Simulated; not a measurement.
# Charge state 0 of V_O (site 1) in ZrO2 (P2_1/c), part 2 of 2

Wanted: the geometry of V_O (site 1) at charge 0 in ZrO2 (P2_1/c), and the states that it brings. We take a cell of 96 host atoms with 1 O taken out.

Plane-wave PAW DFT, r2SCAN; relaxation and single points of a defect supercell.

So far: The structure; Relaxing the atoms, r2SCAN.

### Step 3. Levels and charges at this geometry

Level of this step: plane-wave PAW DFT, r2SCAN; single point of a neutral defect supercell on the structure relaxed with r2SCAN; PAW set soft_1.

Defect states can disperse in a cell of this size, so the energy is taken again at a 2×2×2 shifted mesh, on the relaxed structure. This run also reports how far each state near the gap is spread.

The sampling is now a 2×2×2 shifted mesh.

q0.point/input.yaml reads:

```yaml
crystal:
  checkpoint: "../q0.relax.run"
  host: checkpoint
basis:
  ecutwfc: 500
  xc_grid: 2
hamiltonian:
  xc: r2scan
  pseudopotentials: { kind: paw, paw: { folder: soft_1 } }
kpoints:
  mp_grid: { grid: [2, 2, 2], shift: [0.5, 0.5, 0.5] }
scf:
  occupations: { method: fermi_dirac, width: 0.01 }
  max_iter: 60
output:
  forces: true
  eigenvalues: true
  charged_corrections:
    epsilon: [[5.41, 0.0, 0.17], [0.0, 5.46, 0.0], [0.17, 0.0, 5.06]]
    static_epsilon: [[24.57, 0.0, 1.56], [0.0, 22.75, 0.0], [1.56, 0.0, 17.9]]
    defect_position: [0.465398, 0.416844, 0.577988]
  eigenstates: { localisation: true }
  populations: true
  band_densities: [{ bands: [v1, v1] }, { bands: [c1, c1] }]
  write_density: true
  write_potential: true
  volumetric_format: npy
checkpoint:
  read: "../q0.relax.run"
  write: "../q0.point.run"
  compress: false
  write_wavefunctions: false
  write_every: 100000
```

Command:

```sh
$ dft run input.yaml --threads 8 --pin off --max-ram 15073MiB --backend cpu --events-out ev --progress --plain --runs-dir out
```

Numbers of over 12 decimals in the logs are rounded to 6 here.

Output:

```text
[...]
crystal.checkpoint: the structure is that of <dir>, a `relax` run, at its step 7: its result, under r2scan at a charge of 0 e; 95 atoms read, 0 with a starting moment; crystal.structure_sha256 for this input is
[...]
Crystal: 95 atoms, lattice volume = 1132.759 Å³
Basis set: ecut = 500 eV, 28759 PW (Γ), exchange–correlation on 160×160×160 points (8 copies of the dense FFT grid, shifted against one another)
Bands: 476, of which v1, the nominal top of the filled ones, is band 381 counted from 1 (380 counted from 0)
Symmetry: 1 space group operations
[...]
k-points: 4 of 8 (time reversal used)
[...]
Stability of the state it starts from, as read at its close in the unpolarized treatment: not read negative (Ritz values of 1 − χ₀K, real part plus size of imaginary part, from 0.95 to 1.4, by its mixing steps under no symmetry)
[...]
SCF iter   5: F=-170251.736664 eV  HF=-170251.736664 eV  |F-HF|=4.37e-9  |Δ(HF+E_count)|=   1.87e-8  Δρ=1.08e-6  dr2=1.17e-8  dr2_τ=1.41e-9  ethr=1.31e-11  ⟨swp⟩=11.0  Hψ=11450  notcnv=0
SCF 1 converged in 5 iterations: F = -170251.736664 eV  dr2 = 1.17e-8
[...]
SCF converged after 5 iterations
Free energy (F): -170251.736664 eV
[...]
Internal energy: -170251.736664 eV  (E = F + TS)
E sigma→0 (E₀):  -170251.736664 eV
Fermi energy:    13.583752 eV
[...]
--- Forces (eV/Å), atoms counted from 1 ---
  atom   1  Zr     0.00016073    -0.00038668    -0.00397666
  atom   2  Zr    -0.00502723     0.00186318     0.00629601
  [... 7 atoms left out ...]
  atom  10  O     -0.00590096     0.00101389    -0.00654898
  atom  11  O     -0.00264342    -0.00493977    -0.00449277
  [... 2 atoms left out ...]
  atom  14  Zr    -0.00534205     0.00194484     0.00148231
  [... 8 atoms left out ...]
  atom  23  O     -0.00147800    -0.00758362     0.01645961
  [... 41 atoms left out ...]
  atom  65  O      0.00552164    -0.00343214    -0.00734681
  [... 1 atom left out ...]
  atom  67  O      0.00522158     0.00067659     0.00047287
  [... 8 atoms left out ...]
  atom  76  O      0.00336621     0.00642052    -0.00425068
  [... 10 atoms left out ...]
  atom  87  Zr     0.01408260     0.00570271     0.00416349
  [... 1 atom left out ...]
  atom  89  O     -0.00263455     0.00480647    -0.00148555
  [... 6 atoms left out ...]
  max |Σ_I F_I| component: 1.39e-3 eV/Å
--- Band table (eV) ---
[...]
[... further k-points left out ...]
--- Löwdin populations: 95 sites ---
  site symbol       q [e]
     0     Zr     10.6775
     1     Zr     10.4479
  [... 7 atoms left out ...]
     9      O      6.7337
    10      O      6.6975
  [... 2 atoms left out ...]
    13     Zr     10.6562
  [... 8 atoms left out ...]
    22      O      6.6985
  [... 41 atoms left out ...]
    64      O      6.7022
  [... 1 atom left out ...]
    66      O      6.7490
  [... 8 atoms left out ...]
    75      O      6.6856
  [... 10 atoms left out ...]
    86     Zr     10.6638
  [... 1 atom left out ...]
    88      O      6.7012
  [... 6 atoms left out ...]
  spilling = 0.004247 (of n_electrons = 762.000000)
--- Band densities, each state counted as filled ---
  window                                       electrons  max residual (eV)  cut levels
  bands: [v1, v1]                               2.000000             3.1e-9           0
  bands: [c1, c1]                               2.000000             1.1e-4           0
```

It took 3 min on 8 threads of Arm Neoverse V1, shared host; peak memory 11 GiB.

In the SCF lines HF is the Harris–Foulkes energy and dr2 the Hartree energy of the density residual, in eV; the loop may stop once dr2 is under the threshold and the program's other checks hold. Hψ counts applications of the Hamiltonian.

Under r2SCAN at a 2×2×2 shifted mesh the largest force component on this structure is 0.02 eV/Å.

From eigenstates.tsv, first k-point; energies on the run's zero. The participation number counts the atoms that a state is spread over, of 95; bands count from 0.

```
spin  band  energy (eV)  occupation  participation  largest share on  share
both   375        9.520        2.00           44.1               O41   0.04
both   376        9.597        2.00           62.2               O34   0.03
both   377        9.622        2.00           39.3               O70   0.04
both   378        9.753        2.00           18.2               O35   0.09
both   379        9.849        2.00           20.3               O95   0.06
both   380       12.960        2.00            6.8              Zr87   0.23
both   381       14.223        0.00           59.0              Zr87   0.04
both   382       14.278        0.00           41.6              Zr14   0.09
both   383       14.391        0.00           49.4              Zr62   0.05
both   384       14.465        0.00           46.4              Zr87   0.07
both   385       14.549        0.00           52.0              Zr63   0.05
```

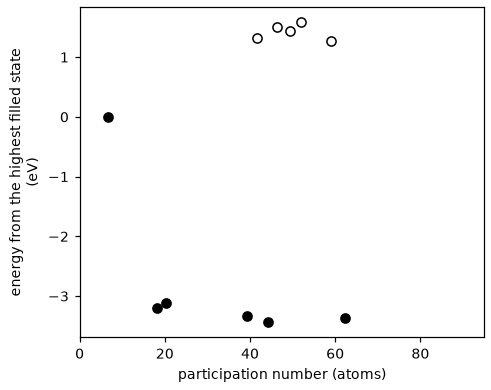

States next to the filling edge at the first k-point: energy against spread. Filled marks are occupied, open marks empty.

Under r2SCAN at the first k-point of a 2×2×2 shifted mesh, the highest filled state is spread over 7 of 95 atoms, and the lowest empty one, 1.26 eV above it, is spread over 59 of 95 atoms.

Löwdin populations of the atoms near the centre, and their excess over far atoms of the same element, which can also hold differences between inequivalent host sites (the log counts sites from 0):

```
atom  distance from the centre (Å)  electrons  excess
Zr14                          2.01     10.656   0.209
Zr87                          2.05     10.664   0.217
 Zr1                          2.18     10.677   0.230
 O10                          2.48      6.734   0.009
 O76                          2.54      6.686  -0.039
 O23                          2.70      6.698  -0.026
 O11                          2.80      6.698  -0.027
 O65                          2.80      6.702  -0.023
```

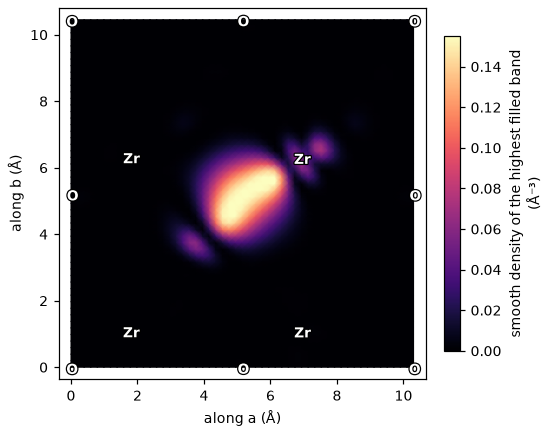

Smooth density of the highest filled band in the ab plane at fractional z = 0.578, through the centre, with atoms of Zr and O within 0.45 Å of it.

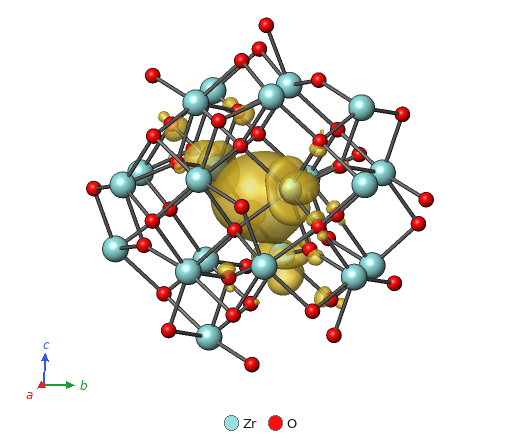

Surface of smooth density of the highest filled band = 0.022 Å⁻³, which holds about 70 % of the integral of its size. Atoms within 5.5 Å of the centre are drawn.

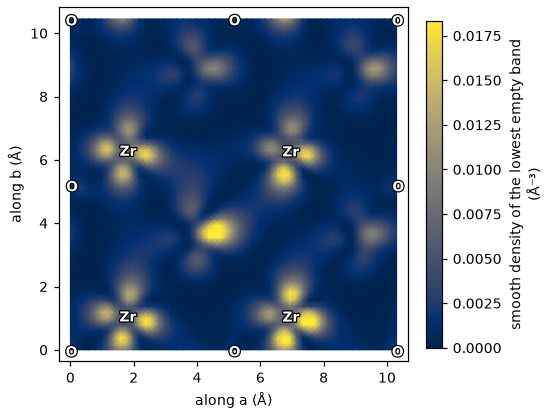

Smooth density of the lowest empty band in the ab plane at fractional z = 0.578, through the centre, with atoms of Zr and O within 0.45 Å of it.

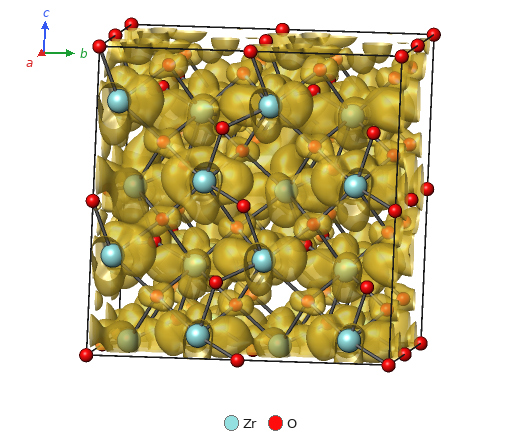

Surface of smooth density of the lowest empty band = 0.0021 Å⁻³, which holds about 70 % of the integral of its size. Bonds to atoms that aren't drawn are left out.

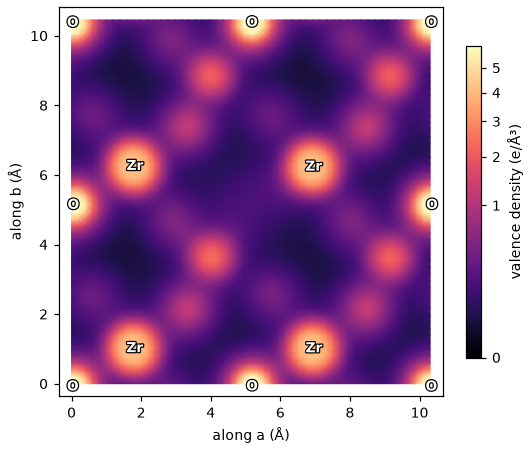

Valence density in the ab plane at fractional z = 0.578, through the centre, with atoms of Zr and O within 0.45 Å of it. It is the smooth field of the valence electrons, not physical close to the nuclei. The colour scale is stretched toward low values.

### Step 4. Results

```yaml
charge: 0
total_moment: none, the run has no spin polarisation
energy_gained_in_the_first_finished_relaxation_of_this_state_as_set_up: 2.17 eV, from the randomly displaced start
largest_displacement_from_the_ideal_sites: 0.11 Å
atoms_nearest_to_the_centre: Zr 2.01, Zr 2.05, Zr 2.18, O 2.48, O 2.54, O 2.70 Å
highest_filled_state_at_the_first_k_point: spread over 7 of 95 atoms
lowest_empty_state_at_the_first_k_point: 1.26 eV above it, spread over 59 of 95 atoms
```

**Reading.** At charge 0 the cell relaxes by 2.17 eV from its start (a figure that depends in part on that start) in its first finished relaxation; after the last one (r2SCAN) atoms stand up to 0.11 Å from the ideal sites; at the first k-point the highest filled state is spread over 7 of 95 atoms and the lowest empty one lies 1.26 eV above it. place-levels (r2SCAN) holds charge 0 at 0 μB, and puts (+1/0) at 3.40 eV and (0/−1) at 4.22 eV above the valence top, with a gap of 4.16 eV. The energy fell by 2.171 eV from the randomly displaced start; against the sites as typed, O23 ends farthest off, by 0.11 Å, once the mean shift is taken out. Keep in mind: r2SCAN makes the gap too small and tends to spread out bound carriers.

[Logs are printed without paths, hosts, clocks, repeated set-up lines and the standing remarks that a program may print on its own settings, such as how far it seeks lower states.]

[Hosts, paths, dates, database ids (printed as entryN), source tags and the programs' standing remarks are cut or masked in the printed files.]

[A defect's name tells the site on which it was built; relaxed atoms can leave that site.]

[For some hosts the program warned that the k-mesh of the response run may be too coarse for force constants and the static dielectric constant; such warnings are not shown here.]
